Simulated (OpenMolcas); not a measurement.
**Ir³⁺ among point charges: CASSCF and CASPT2 levels and susceptibility**

How does a field of 6 point charges split the states of Ir³⁺, and what χT follows?

Method: state-averaged CASSCF and CASPT2, spin-orbit coupling by RASSI with atomic mean-field integrals. Code: OpenMolcas 26.06.

## 1. The atom as given

| Property | Result |
| --- | --- |
| Species | Ir³⁺ (iridium, Z = 77, 74 electrons) |
| Basis | ANO-RCC-VDZP [7s6p4d2f], 59 functions |
| Scalar Hamiltonian | DKH2, point nucleus |
| Inactive shells | 1s 2s 2p 3s 3p 3d 4s 4p 4d 4f 5s 5p |
| Active space | 6 electrons in 5 orbitals (5d) |
| Some configurations of this space | 5d⁶ |
| Orbitals | optimised for each spin and parity, averaged over all roots |

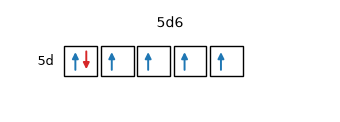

The shells outside the core, filled by Hund's rule for the drawing.

The ion sits among 6 point charges of -1 e arranged as a tetragonal octahedron (D4h), 2.02 Å from the ion, with the axial distance 2.363 Å.

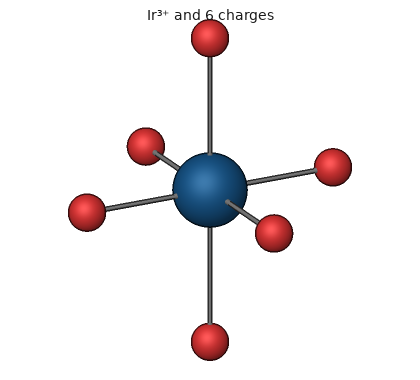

The ion and the point charges (red).

The work runs as a chain of OpenMolcas steps in one folder; each step below is one input file. Labels, J, g values, rates, χT and fits are worked out afterwards by a script from the matrices that RASSI stores. The input lists half of the charges; inversion (Group=XYZ) makes the rest.

## 2. One- and two-electron integrals

a.inp reads:

```
&GATEWAY
Coord
1

Ir 0.0 0.0 0.0
Basis=ANO-RCC-VDZP
Group=XYZ
NoMove
AngMom=0.0 0.0 0.0
AMFI
XField
3 Angstrom 0
2.020000 0.000000 0.000000 -1.000000
0.000000 2.020000 0.000000 -1.000000
0.000000 0.000000 2.363400 -1.000000
&SEWARD
```

The run is started by

```bash
$ OMP_NUM_THREADS=1 MOLCAS_MEM=1689 MOLCAS_PROJECT=a pymolcas a.inp > a.log
```

Output:

```text
Basis set label: IR.ANO-RCC...7S6P4D2F.

      Electronic valence basis set:
      ------------------
      Associated Effective Charge  77.000000 au
      Associated Actual Charge     77.000000 au
      Nuclear Model: Point charge

      Shell  nPrim  nBasis  Cartesian Spherical Contaminant
         s      24       7        X
         p      21       6        X
         d      15       4                 X
         f      11       2                 X
                  Relativistic Douglas-Kroll-Hess integrals:
                    - DKH order of Hamiltonian: 2
                    - DKH order of Properties : 0
                  Atomic mean-field integrals
```

## 3. CASSCF: quintets of even parity, 5 roots

a.inp reads:

```
&RASSCF
FileOrb=start.orb
Symmetry=1
Spin=5
nActEl=6 0 0
Inactive=15 19
Ras2=5 0
CIRoot=5 5 1
SDav=5
CIMx=300
Iter=120 100
PrWF=0.3
OrbListing=Nothing
MaxOrb=0
>>> COPY $Project.JobIph JOB001
```

The run is started by

```bash
$ OMP_NUM_THREADS=1 MOLCAS_MEM=1689 MOLCAS_PROJECT=a pymolcas a.inp > a.log
```

start.orb holds the contracted functions of the basis, ordered by shell, or the orbitals of the step before.

Output, shortened:

```text
[...]
      Number of active orbitals                  5
[...]
      Spin quantum number                      2.0
[...]
      Active orbitals                            5   0
[...]
      Number of CSFs                             5
      Number of root(s) required                 5
[...]
      Convergence after 10 iterations
[...]
      Natural orbitals and occupation numbers for root  1
      sym 1:   1.000000   1.000000   1.000000   2.000000   1.000000
      Natural orbitals and occupation numbers for root  2
      sym 1:   2.000000   1.000000   1.000000   1.000000   1.000000
      Natural orbitals and occupation numbers for root  3
      sym 1:   2.000000   1.000000   1.000000   1.000000   1.000000
::    RASSCF root number  1 Total energy: -17813.26935220
::    RASSCF root number  2 Total energy: -17813.26935220
::    RASSCF root number  3 Total energy: -17813.25988654
::    RASSCF root number  4 Total energy: -17813.25413938
::    RASSCF root number  5 Total energy: -17813.23123937
```

## 4. CASSCF: triplets of even parity, 45 roots

a.inp reads:

```
&RASSCF
FileOrb=start.orb
Symmetry=1
Spin=3
nActEl=6 0 0
Inactive=15 19
Ras2=5 0
CIRoot=45 45 1
SDav=45
CIMx=300
Iter=120 100
PrWF=0.3
OrbListing=Nothing
MaxOrb=0
>>> COPY $Project.JobIph JOB002
```

Output, shortened:

```text
[...]
      Number of active orbitals                  5
[...]
      Spin quantum number                      1.0
[...]
      Active orbitals                            5   0
[...]
      Number of CSFs                            45
      Number of root(s) required                45
[...]
      Convergence after  7 iterations
[...]
      Natural orbitals and occupation numbers for root  1
      sym 1:   1.079005   1.900751   0.968638   1.892618   0.158988
      Natural orbitals and occupation numbers for root  2
      sym 1:   1.892618   1.900751   0.968638   1.079005   0.158988
      Natural orbitals and occupation numbers for root  3
      sym 1:   1.745368   1.211245   1.000425   1.745368   0.297594
::    RASSCF root number  1 Total energy: -17813.20495596
::    RASSCF root number  2 Total energy: -17813.20495596
::    RASSCF root number  3 Total energy: -17813.19803452
[...]
::    RASSCF root number 27 Total energy: -17813.14228831
::    RASSCF root number 28 Total energy: -17813.13731508
::    RASSCF root number 29 Total energy: -17813.13718484
::    RASSCF root number 30 Total energy: -17813.13718484
```

## 5. Reference wave functions, singlets of even parity, 50 roots

a.inp reads:

```
&RASSCF
FileOrb=start.orb
Symmetry=1
Spin=1
nActEl=6 0 0
Inactive=15 19
Ras2=5 0
CIRoot=50 50 1
SDav=50
CIMx=300
Iter=120 100
PrWF=0.3
OrbListing=Nothing
MaxOrb=0
>>> COPY $Project.JobIph JOB003
```

Output, shortened:

```text
[...]
      Number of active orbitals                  5
[...]
      Spin quantum number                      0.0
[...]
      Active orbitals                            5   0
[...]
      Number of CSFs                            50
      Number of root(s) required                50
[...]
      Convergence after  7 iterations
[...]
      Natural orbitals and occupation numbers for root  1
      sym 1:   1.923305   1.922944   0.145613   1.923305   0.084832
      Natural orbitals and occupation numbers for root  2
      sym 1:   1.037324   1.922753   0.985194   1.938947   0.115782
      Natural orbitals and occupation numbers for root  3
      sym 1:   1.938947   1.922753   0.985194   1.037324   0.115782
::    RASSCF root number  1 Total energy: -17813.17810531
::    RASSCF root number  2 Total energy: -17813.16543201
::    RASSCF root number  3 Total energy: -17813.16543201
[...]
::    RASSCF root number 27 Total energy: -17813.09773028
::    RASSCF root number 28 Total energy: -17813.08626358
::    RASSCF root number 29 Total energy: -17813.08347464
::    RASSCF root number 30 Total energy: -17813.08347464
```

## 6. State interaction with spin-orbit coupling

a.inp reads:

```
&RASSI
NrOfJobIphs=3 5 45 50
1 2 3 4 5
1 2 3 4 5 6 7 8 9 10 11 12 13 14 15 16 17 18 19 20 21 22 23 24 25 26 27
28 29 30 31 32 33 34 35 36 37 38 39 40 41 42 43 44 45
1 2 3 4 5 6 7 8 9 10 11 12 13 14 15 16 17 18 19 20 21 22 23 24 25 26 27
28 29 30 31 32 33 34 35 36 37 38 39 40 41 42 43 44 45 46 47 48 49 50
IphNames
JOB001
JOB002
JOB003
EJob
SpinOrbit
DIPRint=1.0
SOCoupling=1000.0
Subsets=2
Property=9
'ANGMOM' 1 'ANGMOM' 2 'ANGMOM' 3 'MLTPL  1' 1 'MLTPL  1' 2 'MLTPL  1' 3
'AMFI' 1 'AMFI' 2 'AMFI' 3
SOProperty=3
'ANGMOM' 1 'ANGMOM' 2 'ANGMOM' 3
```

Output, shortened:

```text
SPIN-FREE ENERGIES:
  (Shifted by EMIN (a.u.) =     -17813.2693521969)
 SF State       Relative EMIN(au)   Rel lowest level(eV)    D:o, cm**(-1)      L_eff
     1             0.0000000000        0.0000000000              0.0000         2.0
     2             0.0000000000        0.0000000000              0.0000         2.0
     3             0.0094656550        0.2575735932           2077.4711         2.0
     4             0.0152128186        0.4139618831           3338.8278         2.0
     5             0.0381128239        1.0371027709           8364.7980         2.0
     6             0.0643962392        1.7523109371          14133.3409         4.1
     7             0.0643962392        1.7523109371          14133.3409         4.1
     8             0.0713176759        1.9406528257          15652.4206         4.2
     9             0.0744545455        2.0260113944          16340.8839         4.1
    10             0.0798352755        2.1724285173          17521.8177         4.3
[...]
Eigenvalues of complex Hamiltonian:
   -----------------------------------
  (Shifted by EMIN (a.u.) =     -17813.2693521969)
 SO State       Relative EMIN(au)   Rel lowest level(eV)    D:o, cm**(-1)     J-value
     1            -0.0322465055        0.0000000000              0.0000         3.4
     2            -0.0319944774        0.0068580336             55.3138         3.9
     3            -0.0318619103        0.0104653683             84.4089         3.8
     4            -0.0318619103        0.0104653683             84.4089         3.8
     5            -0.0317262436        0.0141570485            114.1843         3.4
     6            -0.0292688343        0.0810265622            653.5233         2.8
     7            -0.0292688343        0.0810265622            653.5233         2.8
     8            -0.0203460653        0.3238274740           2611.8447         1.6
     9            -0.0193616964        0.3506135182           2827.8887         1.6
    10            -0.0076553465        0.6691595266           5397.1356         2.4
    11            -0.0076553465        0.6691595266           5397.1356         2.4
[...]
```

These steps took 21 s in all on 1 thread of Arm Neoverse V2, shared host.

Spin-free states, with their symmetry labels:

| state | degeneracy | E (cm-1) | free-ion L (%) |
| --- | --- | --- | --- |
| 5E | 2 | 0 | D (100) |
| 5B2 | 1 | 2077 | D (100) |
| 5A1 | 1 | 3339 | D (100) |
| 5B1 | 1 | 8365 | D (100) |
| 3E | 2 | 14133 | H (58) |
| 3B2 | 1 | 15652 | H (43) |
| 3A2 | 1 | 16341 | H (59) |
| 3A2 | 1 | 17522 | H (62) |
| 3E | 2 | 17907 | H (83) |
| 3E | 2 | 18695 | H (64) |
| 3B1 | 1 | 19996 | H (54) |
| 1A1 | 1 | 20026 | G (48) |
| 3E | 2 | 20516 | G (39) |
| 3A1 | 1 | 20884 | H (93) |
| 3B2 | 1 | 21221 | H (55) |
| 3A2 | 1 | 22068 | P (52) |
| 1E | 2 | 22808 | I (64) |
| 3E | 2 | 23102 | G (56) |
| 3B1 | 1 | 23283 | F (75) |
| 3E | 2 | 23486 | H (43) |
| 1A2 | 1 | 24201 | I (69) |
| 3E | 2 | 24527 | F (58) |
| 3A1 | 1 | 24573 | G (97) |
| 3B2 | 1 | 24830 | F (72) |

With spin-orbit coupling:

```
E (cm-1)  Degeneracy  Label  2S+1               g
     0.0           1     B1     5                
    55.3           1     A1     5                
    84.4           2      E     5  0.00 0.00 2.70
   114.2           1     B2     5                
   653.5           2      E     5  0.00 0.00 9.10
    2612           1     A1     5                
    2828           1     A2     5                
    5397           2      E     5  0.00 0.00 4.69
    5635           1     A2     5                
    6204           1     B2     5                
    6774           2      E     5  0.00 0.00 5.16
    7675           1     B1     5                
    8057           1     B2     5                
    8623           1     A1     5                
    9425           2      E     5  0.00 0.00 2.58
   12064           1     B1     5                
   12564           2      E     5  0.00 0.00 1.34
   13164           1     A1     5                
   13929           1     A2     5                
   14282           1     A1     3                
   15117           2      E     3  0.00 0.00 0.60
   15133           1     B1     3                
   17756           1     A2     3                
   17829           1     A1     3
```

The table of states holds 24 of 76 computed; the rest, higher up, is left out. Principal g values are given for doublets only; a zero marks a field direction without first-order Zeeman splitting.

Powder χT (cm³ K/mol): 0.11 at 2 K, 0.27 at 5 K, 0.53 at 10 K, 1.11 at 20 K, 2.92 at 50 K, 3.99 at 100 K, 4.31 at 150 K, 4.47 at 200 K, 4.57 at 250 K, 4.65 at 300 K.

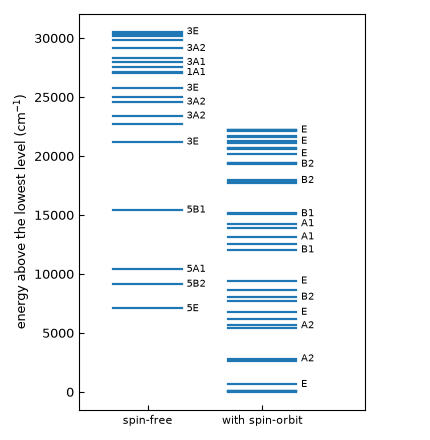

The states in the field without (left) and with (right) spin-orbit coupling.

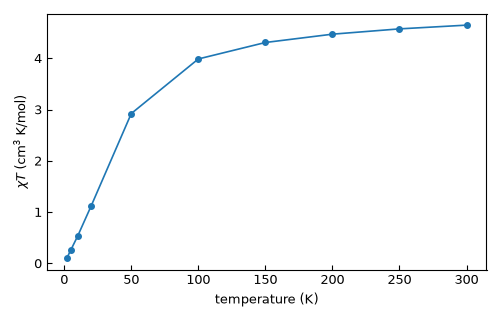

χT against temperature.

## 7. CASPT2: IPEA 0.25, imaginary shift 0.1 (closed shells correlated: 5s 5p)

a.inp reads:

```
>>> COPY JOB001 $Project.JobIph
&CASPT2
Multistate=5 1 2 3 4 5
NoMult
Frozen=14 16
IPEA=0.25
Imaginary=0.1
MaxIter=60
WThr=0.0 0.3 0.05
PrWF=0.5
NoMix
>>> COPY JOB002 $Project.JobIph
&CASPT2
Multistate=45 1 2 3 4 5 6 7 8 9 10 11 12 13 14 15 16 17 18 19 20 21 22
23 24 25 26 27 28 29 30 31 32 33 34 35 36 37 38 39 40 41 42 43 44 45
NoMult
Frozen=14 16
IPEA=0.25
Imaginary=0.1
MaxIter=60
WThr=0.0 0.3 0.05
PrWF=0.5
NoMix
>>> COPY JOB003 $Project.JobIph
&CASPT2
Multistate=50 1 2 3 4 5 6 7 8 9 10 11 12 13 14 15 16 17 18 19 20 21 22
23 24 25 26 27 28 29 30 31 32 33 34 35 36 37 38 39 40 41 42 43 44 45 46
47 48 49 50
NoMult
Frozen=14 16
IPEA=0.25
Imaginary=0.1
MaxIter=60
WThr=0.0 0.3 0.05
PrWF=0.5
NoMix
```

The run is started by

```bash
$ OMP_NUM_THREADS=1 MOLCAS_MEM=1689 MOLCAS_PROJECT=a pymolcas a.inp > a.log
```

Output, shortened:

```text
[...]
      Active orbitals                            5   0
[...]
      E2 (Variational):          -0.2114165371
      Total energy:          -17813.4807687340
[...]
::    CASPT2 Root  1     Total energy: -17813.48076873
::    CASPT2 Root  2     Total energy: -17813.48076873
[...]
::    CASPT2 Root 27     Total energy: -17813.32173574
::    CASPT2 Root 28     Total energy: -17813.31390916
::    CASPT2 Root 29     Total energy: -17813.31142138
::    CASPT2 Root 30     Total energy: -17813.31142140
```

This run: 6.5 s of run time, 1 thread of Arm Neoverse V2, shared host.

SS-CASPT2: lowest energy less the reference's lowest, -0.2114 hartree; reference weights 0.940 to 0.955.

Spin-free states, with their symmetry labels:

| state | degeneracy | E (cm-1) | free-ion L (%) |
| --- | --- | --- | --- |
| 5E | 2 | 0 | D (100) |
| 5B2 | 1 | 2167 | D (100) |
| 5A1 | 1 | 3656 | D (100) |
| 5B1 | 1 | 8869 | D (100) |
| 3E | 2 | 13262 | H (58) |
| 3B2 | 1 | 14367 | H (43) |
| 3A2 | 1 | 15626 | H (59) |
| 3A2 | 1 | 16930 | H (62) |
| 3E | 2 | 17256 | H (83) |
| 3E | 2 | 17713 | H (64) |
| 3E | 2 | 18498 | G (39) |
| 3B1 | 1 | 18960 | H (54) |
| 1A1 | 1 | 19052 | G (48) |
| 3B2 | 1 | 20169 | H (55) |
| 3A2 | 1 | 20192 | P (52) |
| 3A1 | 1 | 20338 | H (93) |
| 3E | 2 | 21305 | G (56) |
| 1E | 2 | 21592 | I (64) |
| 3B1 | 1 | 21650 | F (75) |
| 3E | 2 | 22484 | H (43) |
| 3E | 2 | 22933 | F (58) |
| 3B2 | 1 | 22968 | F (72) |
| 3A1 | 1 | 23171 | G (97) |
| 1A2 | 1 | 23219 | I (69) |

With spin-orbit coupling:

| E (cm-1) | Degeneracy | Label | 2S+1 | g |
| --- | --- | --- | --- | --- |
| 0 | 1 | B1 | 5 |  |
| 140 | 1 | A1 | 5 |  |
| 150 | 1 | B2 | 5 |  |
| 170 | 2 | E | 5 | 0.00 0.00 2.65 |
| 690 | 2 | E | 5 | 0.00 0.00 9.05 |
| 2650 | 1 | A1 | 5 |  |
| 2920 | 1 | A2 | 5 |  |
| 5310 | 2 | E | 5 | 0.00 0.00 4.49 |
| 5750 | 1 | A2 | 5 |  |
| 5890 | 1 | B2 | 5 |  |
| 6900 | 2 | E | 5 | 0.00 0.00 4.73 |
| 7550 | 1 | B1 | 5 |  |
| 8300 | 1 | B2 | 5 |  |
| 8520 | 1 | A1 | 5 |  |
| 9540 | 2 | E | 5 | 0.00 0.00 2.49 |
| 12240 | 1 | B1 | 5 |  |
| 12580 | 2 | E | 5 | 0.00 0.00 1.39 |
| 13120 | 1 | A1 | 5 |  |
| 13590 | 1 | A1 | 3 |  |
| 14000 | 1 | A2 | 5 |  |
| 14420 | 2 | E | 3 | 0.00 0.00 0.59 |
| 14440 | 1 | B1 | 3 |  |
| 16940 | 1 | A1 | 3 |  |
| 17070 | 1 | A2 | 3 |  |

Powder χT (cm³ K/mol): 0.06 at 2 K, 0.16 at 5 K, 0.31 at 10 K, 0.63 at 20 K, 1.64 at 50 K, 3.12 at 100 K, 3.80 at 150 K, 4.13 at 200 K, 4.32 at 250 K, 4.45 at 300 K.

## 8. The methods side by side

A. CASSCF
B. SS-CASPT2, IPEA 0.25, imaginary shift 0.1 (closed shells correlated: 5s 5p)

| method | ground state | first state of that spin (cm-1) | first gap with spin-orbit (cm-1) | χT at 300 K |
| --- | --- | --- | --- | --- |
| A | 5E | 5B2 2077 | 55.3 | 4.65 |
| B | 5E | 5B2 2167 | 144.2 | 4.45 |

## 9. Results

| quantity | value |
| --- | --- |
| method | SS-CASPT2, IPEA 0.25, imaginary shift 0.1 (closed shells correlated: 5s 5p) |
| spin-free ground state | 5E, 2-fold in its orbital part |
| first state of the same spin within the active space | 5B2 at 2170 cm⁻¹ |
| lowest level | 1-fold B1 |
| next level | 144.2 cm⁻¹ |
| χT at 300 K | 4.45 cm³ K/mol |
| effective moment at 300 K | 5.96 μB |

Cost by method:

| method | time of its own steps | time with the reference |
| --- | --- | --- |
| A. CASSCF | 21 s | 21 s |
| B. SS-CASPT2, IPEA 0.25, imaginary shift 0.1, +5s 5p | 6.5 s | 27 s |

Times are of one thread on a shared host.

In words: The spin-free ground state (5E) comes to 100 % from free-ion D terms and keeps the highest spin of the shell. χT at 300 K is 4.45, against 3.01 cm³ K/mol for the spin alone, so orbital moment adds to it. An active space of the d shell alone favours high spin; real ions in strong fields can be low spin. The field of point charges can differ much from that of real complexes. With metal d orbitals alone active, the gaps between spin states are rough; where two lie within a few thousand cm-1, their order is open. This is an electrostatic model: the charges have no orbitals.
